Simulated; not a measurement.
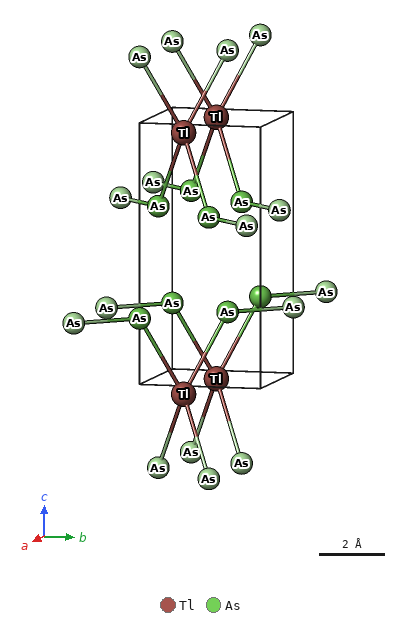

Fig. 1: The input geometry (ball-and-stick view of the cell of the calculation, repeated 2 × 1 × 1, seen slightly off an axis; neighbours outside the cell are drawn fainter). An atom can appear more than once, as a periodic image.

**Run report: TlAs₄, geometry relaxation (part 1 of 2)**

- system: TlAs₄ (P-42m, 5 atoms in the cell)
- method: DFT PBE+D3(BJ), scalar-relativistic, plane waves, PAW, no spin polarisation

The structure was made by a generator, so it may or may not be a known phase.

## Output
```
Engine: dft, x86_64-unknown-linux-gnu
Pseudopotentials: kind: paw
Pseudopotential: Tl, paw, valence charge 13, recommended cutoff 420 eV (normal), Tl.paw
Pseudopotential: As, paw, valence charge 15, recommended cutoff 420 eV (normal), As.paw
Functional definition: PBE
  parameter kappa = 0.804
  parameter beta = 0.06672455060314922
  exchange = pbe_x(kappa = kappa, mu = beta*pi^2/3)
  correlation = pbe_c(beta = beta)
Crystal: 5 atoms, lattice volume = 122.559 Å³
Basis set: ecut = 420 eV, 2395 PW (Γ), exchange–correlation on 54×54×120 points (8 copies of the dense FFT grid, shifted against one another)
Bands: 44, of which v1, the nominal top of the filled ones, is band 37 counted from 1 (36 counted from 0)
Symmetry: 8 space group operations
Space group: P-42m (ITA 111), of the structure as read, at distance tolerance 5.0e-5 Å
k-points: 84 of 600 (time reversal used)
Non-local potential: Tl, projectors of the file, l = 0: 2, l = 1: 2, l = 2: 2, l = 3: 1
Non-local potential: As, projectors of the file, l = 0: 2, l = 1: 2, l = 2: 3, l = 3: 1
PAW form: soft (Blöchl's): semilocal exchange-correlation on the pseudo side does not see the compensation charge
PAW one-centre angular grid: Tl, 590 points (default); XC on 64 Gauss nodes
PAW one-centre angular grid: As, 590 points (default); XC on 64 Gauss nodes
Initial density: superposition of atomic densities (neutral atoms: chi_scale 0, normalization atom), corrected by the library's trained network
Initial wavefunctions: pseudopotential atomic-orbital guess
Functional: x = pbe(κ = 0.804, μ = 0.2195149727645171), c = pbe(β = 0.06672455060314922)
SCF iter   1: F=—  HF=-30869.322120 eV  |F-HF|=—  |Δ(HF+E_count)|=         —  Δρ=1.88e-3  dr2=8.69e-3  ethr=1.77e-3  ⟨swp⟩=6.1  Hψ=13961  notcnv=0
preconditioner: auto → LDOS  [metal: Δε(μ)=0.027 eV  Ē_g=10.463 eV  σ=0.100 eV  W_gap=0.15  n_scr=38 (ndim 8)  ℏωp=19.3 eV  f_vac=0.014  D(μ)=1.94/eV (n_scr^D=8)  β→1.0]
SCF iter   2: F=—  HF=-30869.321681 eV  |F-HF|=—  |Δ(HF+E_count)|=   4.39e-4  Δρ=1.23e-3  dr2=4.13e-3  ethr=1.19e-5  ⟨swp⟩=2.0  Hψ=7666  notcnv=0  defer=53
SCF iter   3: F=—  HF=-30869.320601 eV  |F-HF|=—  |Δ(HF+E_count)|=   1.08e-3  Δρ=2.59e-4  dr2=2.02e-4  ethr=5.65e-6  ⟨swp⟩=2.0  Hψ=6586  notcnv=0  defer=53
SCF iter   4: F=—  HF=-30869.320592 eV  |F-HF|=—  |Δ(HF+E_count)|=   9.05e-6  Δρ=5.76e-5  dr2=8.26e-6  ethr=2.77e-7  ⟨swp⟩=2.6  Hψ=5817  notcnv=0  defer=53
SCF iter   5: F=—  HF=-30869.320605 eV  |F-HF|=—  |Δ(HF+E_count)|=   1.36e-5  Δρ=1.66e-5  dr2=5.00e-7  ethr=1.13e-8  ⟨swp⟩=3.0  Hψ=6690  notcnv=0  defer=53
SCF iter   6: F=-30869.320605 eV  HF=-30869.320605 eV  |F-HF|=2.05e-9  |Δ(HF+E_count)|=   5.64e-8  Δρ=4.21e-6  dr2=2.15e-8  ethr=1.37e-10  ⟨swp⟩=8.3  Hψ=16448  notcnv=0
SCF 1 converged in 6 iterations: F = -30869.320605 eV  dr2 = 2.15e-8
  greatest PAW one-centre occupation: 0.999 electrons in one spin orbital (limit 2), on the As atom at site 2 (counted from 0), in its partial waves of l = 2
relax step   1: F+E_penalty+E_count = -30869.32060508 eV  Δ(F+E_penalty+E_count) = +0.000e0 eV  max|allowed force component| = 2.148e-1 eV/Å  Δτ_max = 0.0000 Å  P = -0.399 GPa  Ω = 122.559 Å³  (6 SCF iters, dr2 threshold 1.00e-7 eV, accepted)
Crystal: 5 atoms, lattice volume = 115.810 Å³
Basis set: ecut = 420 eV, 2251 PW (Γ), exchange–correlation on 54×54×120 points (8 copies of the dense FFT grid, shifted against one another)
Initial density: handed on by an earlier stage of this run
Initial wavefunctions: those handed on with the density
iter 1 solved again at ethr=1.08e-4 eV; its pass at ethr=3.10e-3 eV (dr2=7.90e-2 eV) is discarded
SCF iter   1: F=—  HF=-30869.339877 eV  |F-HF|=—  |Δ(HF+E_count)|=         —  Δρ=5.38e-3  dr2=7.93e-2  ethr=1.08e-4  ⟨swp⟩=1.0  Hψ=17114  notcnv=0
preconditioner: auto → LDOS  [metal: Δε(μ)=0.030 eV  Ē_g=10.645 eV  σ=0.100 eV  W_gap=0.17  n_scr=38 (ndim 8)  ℏωp=19.8 eV  f_vac=0.018  D(μ)=2.31/eV (n_scr^D=16)  β→1.0]
SCF iter   2: F=—  HF=-30869.334300 eV  |F-HF|=—  |Δ(HF+E_count)|=   5.58e-3  Δρ=2.99e-3  dr2=2.95e-2  ethr=1.08e-4  ⟨swp⟩=3.2  Hψ=7474  notcnv=0  defer=1
SCF iter   3: F=—  HF=-30869.328206 eV  |F-HF|=—  |Δ(HF+E_count)|=   6.09e-3  Δρ=5.52e-4  dr2=1.02e-3  ethr=4.04e-5  ⟨swp⟩=2.1  Hψ=5113  notcnv=0  defer=4
SCF iter   4: F=—  HF=-30869.328088 eV  |F-HF|=—  |Δ(HF+E_count)|=   1.18e-4  Δρ=9.40e-5  dr2=2.15e-5  ethr=1.40e-6  ⟨swp⟩=2.0  Hψ=4300  notcnv=0  defer=4
SCF iter   5: F=—  HF=-30869.328117 eV  |F-HF|=—  |Δ(HF+E_count)|=   2.91e-5  Δρ=2.67e-5  dr2=6.86e-7  ethr=2.94e-8  ⟨swp⟩=2.0  Hψ=4980  notcnv=0  defer=4
SCF iter   6: F=-30869.328117 eV  HF=-30869.328117 eV  |F-HF|=9.34e-9  |Δ(HF+E_count)|=   3.32e-9  Δρ=5.17e-6  dr2=2.51e-8  ethr=6.85e-10  ⟨swp⟩=5.5  Hψ=15407  notcnv=0
SCF 2 converged in 6 iterations: F = -30869.328117 eV  dr2 = 2.51e-8
  greatest PAW one-centre occupation: 0.999 electrons in one spin orbital (limit 2), on the As atom at site 3 (counted from 0), in its partial waves of l = 2
relax step   2: F+E_penalty+E_count = -30869.32811694 eV  Δ(F+E_penalty+E_count) = -7.512e-3 eV  max|allowed force component| = 1.416e-1 eV/Å  Δτ_max = 0.1147 Å  P = +1.160 GPa  Ω = 115.810 Å³  energy of the carried Pulay correction = +1.222e-3 eV  (6 SCF iters, dr2 threshold 5.00e-7 eV, accepted)
Crystal: 5 atoms, lattice volume = 119.103 Å³
Basis set: ecut = 420 eV, 2347 PW (Γ), exchange–correlation on 54×54×120 points (8 copies of the dense FFT grid, shifted against one another)
iter 1 solved again at ethr=2.88e-5 eV; its pass at ethr=3.10e-3 eV (dr2=2.10e-2 eV) is discarded
SCF iter   1: F=—  HF=-30869.349790 eV  |F-HF|=—  |Δ(HF+E_count)|=         —  Δρ=2.74e-3  dr2=2.11e-2  ethr=2.88e-5  ⟨swp⟩=1.2  Hψ=18822  notcnv=0
preconditioner: auto → LDOS  [metal: Δε(μ)=0.035 eV  Ē_g=10.523 eV  σ=0.100 eV  W_gap=0.19  n_scr=38 (ndim 8)  ℏωp=19.5 eV  f_vac=0.016  D(μ)=2.31/eV (n_scr^D=16)  β→1.0]
SCF iter   2: F=—  HF=-30869.348612 eV  |F-HF|=—  |Δ(HF+E_count)|=   1.18e-3  Δρ=1.58e-3  dr2=8.42e-3  ethr=2.88e-5  ⟨swp⟩=3.0  Hψ=7398  notcnv=0
SCF iter   3: F=—  HF=-30869.346837 eV  |F-HF|=—  |Δ(HF+E_count)|=   1.77e-3  Δρ=2.95e-4  dr2=2.74e-4  ethr=1.15e-5  ⟨swp⟩=2.1  Hψ=4524  notcnv=0
SCF iter   4: F=—  HF=-30869.346850 eV  |F-HF|=—  |Δ(HF+E_count)|=   1.31e-5  Δρ=5.01e-5  dr2=7.02e-6  ethr=3.75e-7  ⟨swp⟩=2.0  Hψ=4273  notcnv=0
SCF iter   5: F=-30869.346849 eV  HF=-30869.346849 eV  |F-HF|=6.82e-8  |Δ(HF+E_count)|=   1.02e-6  Δρ=1.46e-5  dr2=1.75e-7  ethr=6.85e-10  ⟨swp⟩=7.0  Hψ=16589  notcnv=0
SCF 3 converged in 5 iterations: F = -30869.346849 eV  dr2 = 1.75e-7
  greatest PAW one-centre occupation: 0.999 electrons in one spin orbital (limit 2), on the As atom at site 1 (counted from 0), in its partial waves of l = 2
relax step   3: F+E_penalty+E_count = -30869.34684936 eV  Δ(F+E_penalty+E_count) = -1.873e-2 eV  max|allowed force component| = 8.846e-2 eV/Å  Δτ_max = 0.0640 Å  P = +0.191 GPa  Ω = 119.103 Å³  energy of the carried Pulay correction = +6.173e-4 eV  (5 SCF iters, dr2 threshold 5.00e-7 eV, accepted)
Crystal: 5 atoms, lattice volume = 119.030 Å³
iter 1 solved again at ethr=6.64e-8 eV; its pass at ethr=3.10e-3 eV (dr2=4.85e-5 eV) is discarded
SCF iter   1: F=—  HF=-30869.347820 eV  |F-HF|=—  |Δ(HF+E_count)|=         —  Δρ=1.90e-4  dr2=4.95e-5  ethr=6.64e-8  ⟨swp⟩=2.3  Hψ=14214  notcnv=0
preconditioner: auto → LDOS  [metal: Δε(μ)=0.013 eV  Ē_g=10.543 eV  σ=0.100 eV  W_gap=0.07  n_scr=38 (ndim 8)  ℏωp=19.6 eV  f_vac=0.017  D(μ)=2.34/eV (n_scr^D=16)  β→1.0]
SCF iter   2: F=—  HF=-30869.347859 eV  |F-HF|=—  |Δ(HF+E_count)|=   3.95e-5  Δρ=5.97e-5  dr2=9.78e-6  ethr=6.64e-8  ⟨swp⟩=3.0  Hψ=6941  notcnv=0
SCF iter   3: F=—  HF=-30869.347857 eV  |F-HF|=—  |Δ(HF+E_count)|=   2.11e-6  Δρ=1.98e-5  dr2=1.32e-6  ethr=1.34e-8  ⟨swp⟩=2.0  Hψ=6769  notcnv=0
SCF iter   4: F=-30869.347857 eV  HF=-30869.347857 eV  |F-HF|=5.66e-8  |Δ(HF+E_count)|=   2.79e-7  Δρ=4.52e-6  dr2=6.72e-8  ethr=6.70e-10  ⟨swp⟩=5.1  Hψ=15449  notcnv=0
SCF 4 converged in 4 iterations: F = -30869.347857 eV  dr2 = 6.72e-8
relax step   4: F+E_penalty+E_count = -30869.34785696 eV  Δ(F+E_penalty+E_count) = -1.008e-3 eV  max|allowed force component| = 5.985e-2 eV/Å  Δτ_max = 0.0031 Å  P = +0.130 GPa  Ω = 119.030 Å³  energy of the carried Pulay correction = +6.305e-4 eV  (4 SCF iters, dr2 threshold 4.89e-7 eV, accepted)
Crystal: 5 atoms, lattice volume = 118.978 Å³
iter 1 solved again at ethr=1.97e-7 eV; its pass at ethr=3.10e-3 eV (dr2=1.44e-4 eV) is discarded
SCF iter   1: F=—  HF=-30869.348918 eV  |F-HF|=—  |Δ(HF+E_count)|=         —  Δρ=3.61e-4  dr2=1.45e-4  ethr=1.97e-7  ⟨swp⟩=2.3  Hψ=16446  notcnv=0
preconditioner: auto → LDOS  [metal: Δε(μ)=0.013 eV  Ē_g=10.531 eV  σ=0.100 eV  W_gap=0.08  n_scr=38 (ndim 8)  ℏωp=19.6 eV  f_vac=0.017  D(μ)=2.30/eV (n_scr^D=16)  β→1.0]
SCF iter   2: F=—  HF=-30869.348950 eV  |F-HF|=—  |Δ(HF+E_count)|=   3.16e-5  Δρ=9.45e-5  dr2=1.73e-5  ethr=1.97e-7  ⟨swp⟩=3.0  Hψ=6888  notcnv=0
SCF iter   3: F=—  HF=-30869.348946 eV  |F-HF|=—  |Δ(HF+E_count)|=   3.40e-6  Δρ=3.78e-5  dr2=4.21e-6  ethr=2.37e-8  ⟨swp⟩=2.0  Hψ=6769  notcnv=0
SCF iter   4: F=—  HF=-30869.348945 eV  |F-HF|=—  |Δ(HF+E_count)|=   1.18e-6  Δρ=1.09e-5  dr2=3.47e-7  ethr=5.77e-9  ⟨swp⟩=3.0  Hψ=6788  notcnv=0
SCF iter   5: F=-30869.348945 eV  HF=-30869.348945 eV  |F-HF|=1.18e-8  |Δ(HF+E_count)|=   7.16e-8  Δρ=2.16e-6  dr2=1.18e-8  ethr=3.07e-10  ⟨swp⟩=4.2  Hψ=12112  notcnv=0
the search or the solves at the SCF's close seem to have found levels that the self-consistency loop had missed (the run counts 1). By its estimate they hold under 1e-12 electrons; where the run keeps them, the occupations were computed again with them
SCF 5 converged in 5 iterations: F = -30869.348945 eV  dr2 = 1.18e-8
  greatest PAW one-centre occupation: 0.999 electrons in one spin orbital (limit 2), on the As atom at site 4 (counted from 0), in its partial waves of l = 2
relax step   5: F+E_penalty+E_count = -30869.34894506 eV  Δ(F+E_penalty+E_count) = -1.088e-3 eV  max|allowed force component| = 8.568e-3 eV/Å  Δτ_max = 0.0059 Å  P = -0.084 GPa  Ω = 118.978 Å³  energy of the carried Pulay correction = +6.398e-4 eV  (5 SCF iters, dr2 threshold 2.24e-7 eV, accepted)
Crystal: 5 atoms, lattice volume = 118.849 Å³
iter 1 solved again at ethr=7.78e-9 eV; its pass at ethr=3.10e-3 eV (dr2=5.68e-6 eV) is discarded
SCF iter   1: F=—  HF=-30869.349046 eV  |F-HF|=—  |Δ(HF+E_count)|=         —  Δρ=8.53e-5  dr2=5.84e-6  ethr=7.78e-9  ⟨swp⟩=3.1  Hψ=17218  notcnv=0
preconditioner: auto → LDOS  [metal: Δε(μ)=0.018 eV  Ē_g=10.535 eV  σ=0.100 eV  W_gap=0.10  n_scr=38 (ndim 8)  ℏωp=19.6 eV  f_vac=0.017  D(μ)=2.27/eV (n_scr^D=16)  β→1.0]
SCF iter   2: F=—  HF=-30869.349096 eV  |F-HF|=—  |Δ(HF+E_count)|=   4.93e-5  Δρ=2.61e-5  dr2=1.27e-6  ethr=7.78e-9  ⟨swp⟩=2.0  Hψ=5086  notcnv=0
SCF iter   3: F=—  HF=-30869.349095 eV  |F-HF|=—  |Δ(HF+E_count)|=   1.77e-7  Δρ=1.24e-5  dr2=2.84e-7  ethr=1.74e-9  ⟨swp⟩=2.3  Hψ=5744  notcnv=0
SCF iter   4: F=-30869.349095 eV  HF=-30869.349095 eV  |F-HF|=2.50e-8  |Δ(HF+E_count)|=   6.06e-8  Δρ=4.66e-6  dr2=3.16e-8  ethr=8.26e-11  ⟨swp⟩=3.0  Hψ=13593  notcnv=0
SCF 6 converged in 4 iterations: F = -30869.349095 eV  dr2 = 3.16e-8
relax step   6: F+E_penalty+E_count = -30869.34909531 eV  Δ(F+E_penalty+E_count) = -1.502e-4 eV  max|allowed force component| = 3.929e-3 eV/Å  Δτ_max = 0.0015 Å  P = -0.037 GPa  Ω = 118.849 Å³  energy of the carried Pulay correction = +6.633e-4 eV  (4 SCF iters, dr2 threshold 6.03e-8 eV, accepted)
Crystal: 5 atoms, lattice volume = 118.717 Å³
iter 1 solved again at ethr=9.31e-9 eV; its pass at ethr=3.10e-3 eV (dr2=6.80e-6 eV) is discarded
SCF iter   1: F=—  HF=-30869.349120 eV  |F-HF|=—  |Δ(HF+E_count)|=         —  Δρ=7.70e-5  dr2=6.39e-6  ethr=9.31e-9  ⟨swp⟩=3.0  Hψ=17425  notcnv=0
preconditioner: auto → LDOS  [metal: Δε(μ)=0.022 eV  Ē_g=10.539 eV  σ=0.100 eV  W_gap=0.12  n_scr=38 (ndim 8)  ℏωp=19.6 eV  f_vac=0.017  D(μ)=2.25/eV (n_scr^D=16)  β→1.0]
SCF iter   2: F=—  HF=-30869.349169 eV  |F-HF|=—  |Δ(HF+E_count)|=   4.94e-5  Δρ=2.74e-5  dr2=1.11e-6  ethr=8.76e-9  ⟨swp⟩=2.0  Hψ=5086  notcnv=0
SCF iter   3: F=—  HF=-30869.349169 eV  |F-HF|=—  |Δ(HF+E_count)|=   1.76e-7  Δρ=1.21e-5  dr2=2.31e-7  ethr=1.52e-9  ⟨swp⟩=3.0  Hψ=6823  notcnv=0
SCF iter   4: F=—  HF=-30869.349169 eV  |F-HF|=—  |Δ(HF+E_count)|=   7.04e-8  Δρ=3.87e-6  dr2=2.01e-8  ethr=3.16e-10  ⟨swp⟩=2.0  Hψ=4954  notcnv=0
SCF iter   5: F=-30869.349169 eV  HF=-30869.349169 eV  |F-HF|=9.90e-10  |Δ(HF+E_count)|=   6.61e-9  Δρ=7.93e-7  dr2=1.10e-9  ethr=2.49e-11  ⟨swp⟩=4.0  Hψ=11691  notcnv=0
SCF 7 converged in 5 iterations: F = -30869.349169 eV  dr2 = 1.10e-9
relax step   7: F+E_penalty+E_count = -30869.34916886 eV  Δ(F+E_penalty+E_count) = -7.355e-5 eV  max|allowed force component| = 4.090e-4 eV/Å  Δτ_max = 0.0007 Å  P = -0.002 GPa  Ω = 118.717 Å³  energy of the carried Pulay correction = +6.873e-4 eV  (5 SCF iters, dr2 threshold 1.82e-8 eV, accepted)
Basis set: ecut = 420 eV, 2347 PW (Γ), exchange–correlation on 54×54×108 points (8 copies of the dense FFT grid, shifted against one another)
Initial wavefunctions: pseudopotential atomic-orbital guess (no wavefunctions were taken with the density)
iter 1 solved again at ethr=3.10e-8 eV; its pass at ethr=3.10e-3 eV (dr2=2.26e-5 eV) is discarded
SCF iter   1: F=—  HF=-30869.348462 eV  |F-HF|=—  |Δ(HF+E_count)|=         —  Δρ=3.35e-5  dr2=2.70e-7  ethr=3.10e-8  ⟨swp⟩=3.0  Hψ=22994  notcnv=0
preconditioner: auto → LDOS  [metal: Δε(μ)=0.022 eV  Ē_g=10.539 eV  σ=0.100 eV  W_gap=0.12  n_scr=38 (ndim 8)  ℏωp=19.6 eV  f_vac=0.016  D(μ)=2.25/eV (n_scr^D=16)  β→1.0]
SCF iter   2: F=—  HF=-30869.348502 eV  |F-HF|=—  |Δ(HF+E_count)|=   4.00e-5  Δρ=1.10e-5  dr2=1.12e-7  ethr=3.70e-10  ⟨swp⟩=2.0  Hψ=6769  notcnv=0
SCF iter   3: F=—  HF=-30869.348502 eV  |F-HF|=—  |Δ(HF+E_count)|=   2.27e-7  Δρ=2.37e-6  dr2=3.41e-9  ethr=1.53e-10  ⟨swp⟩=2.0  Hψ=6769  notcnv=0
SCF iter   4: F=—  HF=-30869.348502 eV  |F-HF|=—  |Δ(HF+E_count)|=   3.14e-9  Δρ=5.70e-7  dr2=2.56e-10  ethr=4.67e-12  ⟨swp⟩=2.0  Hψ=6769  notcnv=0
SCF iter   5: F=-30869.348502 eV  HF=-30869.348502 eV  |F-HF|=0.00e0  |Δ(HF+E_count)|=  1.46e-11  Δρ=1.36e-7  dr2=1.48e-11  ethr=1.00e-12  ⟨swp⟩=4.4  Hψ=13550  notcnv=0
SCF 8 converged in 5 iterations: F = -30869.348502 eV  dr2 = 1.48e-11
relax step   8: F+E_penalty+E_count = -30869.34850152 eV  Δ(F+E_penalty+E_count) = +6.673e-4 eV  max|allowed force component| = 3.721e-4 eV/Å  Δτ_max = 0.0000 Å  P = -0.004 GPa  Ω = 118.717 Å³  stress off target by 9.22e-3 GPa  SCF on the basis re-selected at this cell (its energy is not comparable with the rows above)  (5 SCF iters)
```

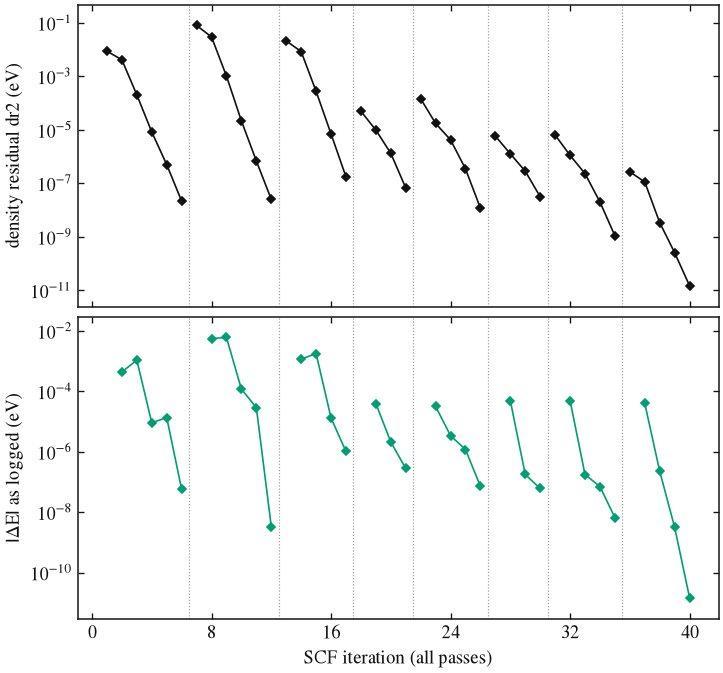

Fig. 2: Convergence of the self-consistent field: density residual dr2 and size of the energy change against the SCF iteration. The dotted lines part the SCF passes of the relaxation: geometry steps, rejected trials and re-solves on a re-selected basis. The 8 passes take 4 to 6 iterations each, 40 in all.

Run time: the PBE+D3(BJ) cell relaxation behind this (5 atoms in its input) needed 3.8 min on one thread of Intel Xeon at 2.7 GHz, with a peak memory of 0.62 GiB. Launch command: `dft run input.yaml --threads 1 --pin off --max-ram 2560MiB --backend cpu --events-out ev --progress --plain --runs-dir out`. The host was shared, and the program was a development build.
